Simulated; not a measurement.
# Cl vacancy in SrCl₂: how the atoms around it move

A Cl vacancy in SrCl₂, a crystal with space group Fm3̄m: neutral, in a supercell of 47 atoms whose total spin moment was set to 1 μB. The atoms were relaxed with LDA.

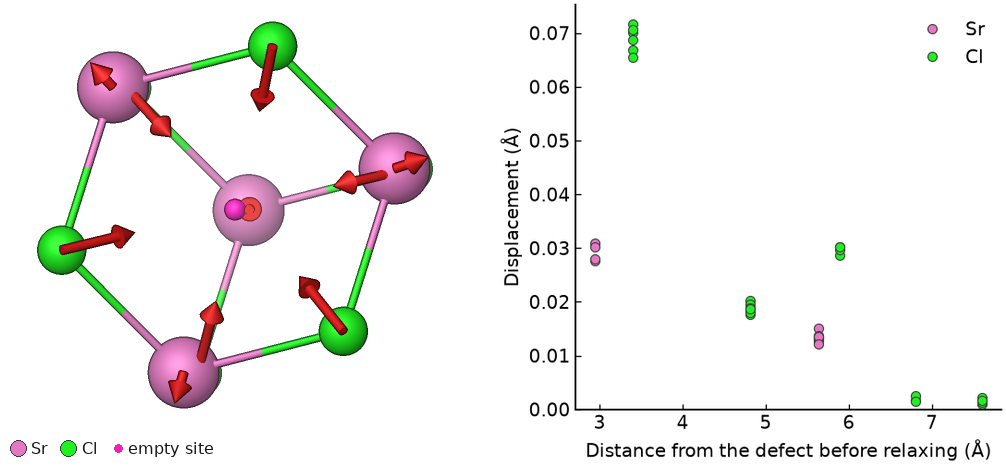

Left: the surroundings of the defect before relaxing, with arrows 21 times as long as the displacements. Right: how far each atom moves.

The nearest neighbours of the empty site are four Sr. Their distance from it grows from 2.95 to 2.97 Å on average. The largest displacement is 0.07 Å; beyond 5.9 Å, half the shortest distance between a defect and its periodic image, no atom moves by more than 0.04 Å.

Run time: 51 s on 4 threads of Arm Neoverse V2, shared host (relaxation of atoms, LDA, spin-polarised, Sr16Cl31, 47 atoms, k-mesh 1×1×1, cutoff 520 eV).
